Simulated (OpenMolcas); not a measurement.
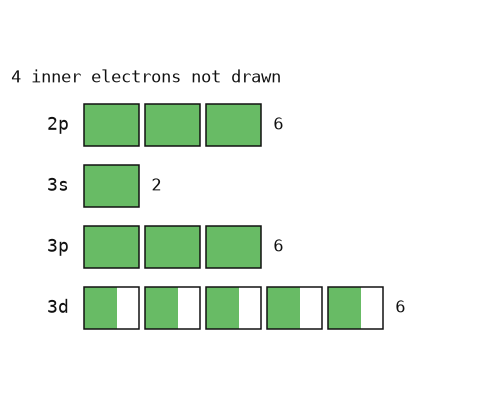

The outer shells of the leading configuration of the lowest level: a box for each of the 2l + 1 orbitals, shaded by the share of the shell that is filled, with the electron count at the right.

## Multiconfigurational calculation for Fe²⁺

Fe²⁺, among 4 point charges of −1 e at 2.12 Å, tetrahedron (Td), whose field is part of the energies. Computed at this level: state-averaged SS-CASPT2, IPEA shift 0.25, imaginary shift 0.1 hartree, closed shells 3s 3p correlated, active space 6 electrons in the shell 3d, basis ANO-RCC-VTZP, DKH2 scalar Hamiltonian, spin-orbit coupling by RASSI with atomic mean-field integrals (OpenMolcas).

**Input**
```
&GATEWAY
Coord
1

Fe 0.0 0.0 0.0
Basis=ANO-RCC-VTZP
Group=NoSym
NoMove
AngMom=0.0 0.0 0.0
AMFI
XField
4 Angstrom 0
1.223983 1.223983 1.223983 -1.000000
1.223983 -1.223983 -1.223983 -1.000000
-1.223983 1.223983 -1.223983 -1.000000
-1.223983 -1.223983 1.223983 -1.000000
&SEWARD
&RASSCF
FileOrb=start.orb
Symmetry=1
Spin=5
nActEl=6 0 0
Inactive=9
Ras2=5
CIRoot=5 5 1
SDav=5
CIMx=300
Iter=120 100
PrWF=0.3
OrbListing=Nothing
MaxOrb=0
>>> COPY $Project.JobIph JOB001
&RASSCF
FileOrb=start.orb
Symmetry=1
Spin=3
nActEl=6 0 0
Inactive=9
Ras2=5
CIRoot=45 45 1
SDav=45
CIMx=300
Iter=120 100
PrWF=0.3
OrbListing=Nothing
MaxOrb=0
>>> COPY $Project.JobIph JOB002
&RASSCF
FileOrb=start.orb
Symmetry=1
Spin=1
nActEl=6 0 0
Inactive=9
Ras2=5
CIRoot=50 50 1
SDav=50
CIMx=300
Iter=120 100
PrWF=0.3
OrbListing=Nothing
MaxOrb=0
>>> COPY $Project.JobIph JOB003
&RASSI
NrOfJobIphs=3 5 45 50
1 2 3 4 5
1 2 3 4 5 6 7 8 9 10 11 12 13 14 15 16 17 18 19 20 21 22 23 24 25 26 27
28 29 30 31 32 33 34 35 36 37 38 39 40 41 42 43 44 45
1 2 3 4 5 6 7 8 9 10 11 12 13 14 15 16 17 18 19 20 21 22 23 24 25 26 27
28 29 30 31 32 33 34 35 36 37 38 39 40 41 42 43 44 45 46 47 48 49 50
IphNames
JOB001
JOB002
JOB003
EJob
SpinOrbit
DIPRint=1.0
SOCoupling=1000.0
Subsets=2
Property=9
'ANGMOM' 1 'ANGMOM' 2 'ANGMOM' 3 'MLTPL  1' 1 'MLTPL  1' 2 'MLTPL  1' 3
'AMFI' 1 'AMFI' 2 'AMFI' 3
SOProperty=3
'ANGMOM' 1 'ANGMOM' 2 'ANGMOM' 3
>>> COPY JOB001 $Project.JobIph
&CASPT2
Multistate=5 1 2 3 4 5
NoMult
Frozen=5
IPEA=0.25
Imaginary=0.1
MaxIter=60
WThr=0.0 0.3 0.05
PrWF=0.5
NoMix
>>> COPY JOB002 $Project.JobIph
&CASPT2
Multistate=45 1 2 3 4 5 6 7 8 9 10 11 12 13 14 15 16 17 18 19 20 21 22
23 24 25 26 27 28 29 30 31 32 33 34 35 36 37 38 39 40 41 42 43 44 45
NoMult
Frozen=5
IPEA=0.25
Imaginary=0.1
MaxIter=60
WThr=0.0 0.3 0.05
PrWF=0.5
NoMix
>>> COPY JOB003 $Project.JobIph
&CASPT2
Multistate=50 1 2 3 4 5 6 7 8 9 10 11 12 13 14 15 16 17 18 19 20 21 22
23 24 25 26 27 28 29 30 31 32 33 34 35 36 37 38 39 40 41 42 43 44 45 46
47 48 49 50
NoMult
Frozen=5
IPEA=0.25
Imaginary=0.1
MaxIter=60
WThr=0.0 0.3 0.05
PrWF=0.5
NoMix
```

The file start.orb holds starting orbitals from an earlier step. A driver script formed the levels outside the program, from RASSI's spin-orbit matrix and the CASPT2 energies (for multi-state variants, the effective Hamiltonian), averaged over the components of each term or state. The log and the time are those of the CASPT2 step.

Command:
```bash
OMP_NUM_THREADS=1 MOLCAS_MEM=1689 MOLCAS_PROJECT=a pymolcas a.inp > a.log  # once for each step of the input, in one work folder
```

**The program's output (extracts)**
```
--- CASPT2 ---
Orbital specifications:
      -----------------------

      Symmetry species                           1
                                                 a
      Frozen orbitals                            5
      Inactive orbitals                          4
      Active orbitals                            5
      Secondary orbitals                        45
      Deleted orbitals                           0
      Number of basis functions                 59
Type of calculation                        SS-CASPT2
      Fock operator                              state-specific
      IPEA shift                                 0.25
      Real shift                                 0.00
      Imaginary shift                            0.10
      The input orbitals will be transformed to quasi-canonical
Reference energy:       -1272.5290044637
      E2 (Non-variational):      -0.4520250822
      Shift correction:          -0.0001406298
      E2 (Variational):          -0.4521657120
      Total energy:           -1272.9811701757
      Residual norm:              0.0000002114
      Reference weight:           0.94198
      Contributions to the CASPT2 correlation energy
      Active & Virtual Only:         -0.1354282983
      One Inactive Excited:          -0.2193355446
      Two Inactive Excited:          -0.0972612393
Reference energy:       -1272.5290044637
      E2 (Non-variational):      -0.4520215210
      Shift correction:          -0.0001405754
      E2 (Variational):          -0.4521620964
      Total energy:           -1272.9811665601
      Residual norm:              0.0000001905
      Reference weight:           0.94198
      Contributions to the CASPT2 correlation energy
      Active & Virtual Only:         -0.1354239620
      One Inactive Excited:          -0.2193364343
      Two Inactive Excited:          -0.0972611247
::    CASPT2 Root  1     Total energy:  -1272.98117018
::    CASPT2 Root  2     Total energy:  -1272.98116656
::    CASPT2 Root  3     Total energy:  -1272.97761784
::    CASPT2 Root  4     Total energy:  -1272.97758133
::    CASPT2 Root  5     Total energy:  -1272.97702739
--- CASPT2 ---
Orbital specifications:
      -----------------------

      Symmetry species                           1
                                                 a
      Frozen orbitals                            5
      Inactive orbitals                          4
      Active orbitals                            5
      Secondary orbitals                        45
      Deleted orbitals                           0
      Number of basis functions                 59
Type of calculation                        SS-CASPT2
      Fock operator                              state-specific
      IPEA shift                                 0.25
      Real shift                                 0.00
      Imaginary shift                            0.10
      The input orbitals will be transformed to quasi-canonical
Reference energy:       -1272.4275396114
      E2 (Non-variational):      -0.4613173765
      Shift correction:          -0.0001424594
      E2 (Variational):          -0.4614598359
      Total energy:           -1272.8889994473
      Residual norm:              0.0000006222
      Reference weight:           0.94069
      Contributions to the CASPT2 correlation energy
      Active & Virtual Only:         -0.1384027427
      One Inactive Excited:          -0.2303817216
      Two Inactive Excited:          -0.0925329122
Reference energy:       -1272.4275396114
      E2 (Non-variational):      -0.4612794184
      Shift correction:          -0.0001418475
      E2 (Variational):          -0.4614212659
      Total energy:           -1272.8889608773
      Residual norm:              0.0000006237
      Reference weight:           0.94072
      Contributions to the CASPT2 correlation energy
      Active & Virtual Only:         -0.1383857054
      One Inactive Excited:          -0.2303693161
      Two Inactive Excited:          -0.0925243969
::    CASPT2 Root  1     Total energy:  -1272.88899945
::    CASPT2 Root  2     Total energy:  -1272.88896088
::    CASPT2 Root  3     Total energy:  -1272.88900331
::    CASPT2 Root  4     Total energy:  -1272.88934377
::    CASPT2 Root  5     Total energy:  -1272.88908985
::    CASPT2 Root  6     Total energy:  -1272.88732872
::    CASPT2 Root  7     Total energy:  -1272.88749002
::    CASPT2 Root  8     Total energy:  -1272.88725554
::    CASPT2 Root  9     Total energy:  -1272.88669100
::    CASPT2 Root 10     Total energy:  -1272.88668959
::    CASPT2 Root 11     Total energy:  -1272.88660828
::    CASPT2 Root 12     Total energy:  -1272.88910706
::    CASPT2 Root 13     Total energy:  -1272.88901401
::    CASPT2 Root 14     Total energy:  -1272.88902238
::    CASPT2 Root 15     Total energy:  -1272.88219748
::    CASPT2 Root 16     Total energy:  -1272.88125545
::    CASPT2 Root 17     Total energy:  -1272.88128347
::    CASPT2 Root 18     Total energy:  -1272.88111340
::    CASPT2 Root 19     Total energy:  -1272.87720753
::    CASPT2 Root 20     Total energy:  -1272.87720717
::    CASPT2 Root 21     Total energy:  -1272.87694199
::    CASPT2 Root 22     Total energy:  -1272.86922924
::    CASPT2 Root 23     Total energy:  -1272.86816075
::    CASPT2 Root 24     Total energy:  -1272.86750378
::    CASPT2 Root 25     Total energy:  -1272.86750790
::    CASPT2 Root 26     Total energy:  -1272.86688192
::    CASPT2 Root 27     Total energy:  -1272.86716973
::    CASPT2 Root 28     Total energy:  -1272.86430039
::    CASPT2 Root 29     Total energy:  -1272.86429804
::    CASPT2 Root 30     Total energy:  -1272.86432091
--- CASPT2 ---
Orbital specifications:
      -----------------------

      Symmetry species                           1
                                                 a
      Frozen orbitals                            5
      Inactive orbitals                          4
      Active orbitals                            5
      Secondary orbitals                        45
      Deleted orbitals                           0
      Number of basis functions                 59
Type of calculation                        SS-CASPT2
      Fock operator                              state-specific
      IPEA shift                                 0.25
      Real shift                                 0.00
      Imaginary shift                            0.10
      The input orbitals will be transformed to quasi-canonical
Reference energy:       -1272.3773089825
      E2 (Non-variational):      -0.4650176056
      Shift correction:          -0.0001499667
      E2 (Variational):          -0.4651675723
      Total energy:           -1272.8424765548
      Residual norm:              0.0000005014
      Reference weight:           0.93968
      Contributions to the CASPT2 correlation energy
      Active & Virtual Only:         -0.1398808547
      One Inactive Excited:          -0.2351391426
      Two Inactive Excited:          -0.0899976083
Reference energy:       -1272.3773089825
      E2 (Non-variational):      -0.4652020669
      Shift correction:          -0.0001474780
      E2 (Variational):          -0.4653495450
      Total energy:           -1272.8426585275
      Residual norm:              0.0000004742
      Reference weight:           0.93970
      Contributions to the CASPT2 correlation energy
      Active & Virtual Only:         -0.1399622235
      One Inactive Excited:          -0.2352221789
      Two Inactive Excited:          -0.0900176645
::    CASPT2 Root  1     Total energy:  -1272.84247655
::    CASPT2 Root  2     Total energy:  -1272.84265853
::    CASPT2 Root  3     Total energy:  -1272.84217901
::    CASPT2 Root  4     Total energy:  -1272.84227089
::    CASPT2 Root  5     Total energy:  -1272.84221860
::    CASPT2 Root  6     Total energy:  -1272.84318071
::    CASPT2 Root  7     Total energy:  -1272.84045124
::    CASPT2 Root  8     Total energy:  -1272.84045774
::    CASPT2 Root  9     Total energy:  -1272.84045078
::    CASPT2 Root 10     Total energy:  -1272.84084938
::    CASPT2 Root 11     Total energy:  -1272.84127738
::    CASPT2 Root 12     Total energy:  -1272.84076699
::    CASPT2 Root 13     Total energy:  -1272.84148272
::    CASPT2 Root 14     Total energy:  -1272.84063688
::    CASPT2 Root 15     Total energy:  -1272.84069286
::    CASPT2 Root 16     Total energy:  -1272.84077120
::    CASPT2 Root 17     Total energy:  -1272.83490561
::    CASPT2 Root 18     Total energy:  -1272.83524463
::    CASPT2 Root 19     Total energy:  -1272.83252566
::    CASPT2 Root 20     Total energy:  -1272.83271674
::    CASPT2 Root 21     Total energy:  -1272.83262513
::    CASPT2 Root 22     Total energy:  -1272.82908519
::    CASPT2 Root 23     Total energy:  -1272.81965881
::    CASPT2 Root 24     Total energy:  -1272.81585605
::    CASPT2 Root 25     Total energy:  -1272.81586741
::    CASPT2 Root 26     Total energy:  -1272.81174306
::    CASPT2 Root 27     Total energy:  -1272.81171999
::    CASPT2 Root 28     Total energy:  -1272.81174709
::    CASPT2 Root 29     Total energy:  -1272.78362776
::    CASPT2 Root 30     Total energy:  -1272.78363726
```

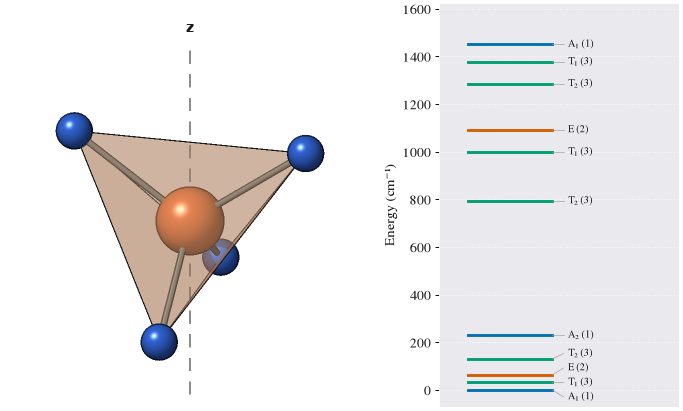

Fe²⁺ (3d⁶) among 4 point charges of −1 e at 2.12 Å, arranged as: tetrahedron (Td), with its levels. Labels give the representation in O, Td, D4 or D3 as the site allows (double group for half-integer spin) where it could be assigned and, in brackets, the degeneracy; spin-free states, where drawn, share the zero of the spin-orbit levels. The ground level is A₁, non-degenerate, 100 % from states of spin multiplicity 5. The next level lies at 32 cm⁻¹ (T₁).

**Results in brief**

- outcome: converged; degenerate states are split by up to 324 cm⁻¹
- energy of the lowest spin-free term: −1272.98117 hartree
- energy of the lowest spin-orbit level: −1272.98229 hartree
- CASPT2 correlation energy: −0.4522 hartree
- largest spread among components of a term: 323.7 cm⁻¹
- lowest reference weight: 0.928
- hardware: 1 thread of Arm Neoverse V1, 24 GiB of memory available, shared host
- wall time: 26 s

**Remarks**

The components of ³T2, which symmetry makes degenerate, are split by 324 cm⁻¹ in CASPT2, and those of 11 more by over 50 cm⁻¹. This is an artefact; the levels of such states rest on averages and are uncertain by about as much. Limits: point charges lack covalency, field too small at true ligand charges.
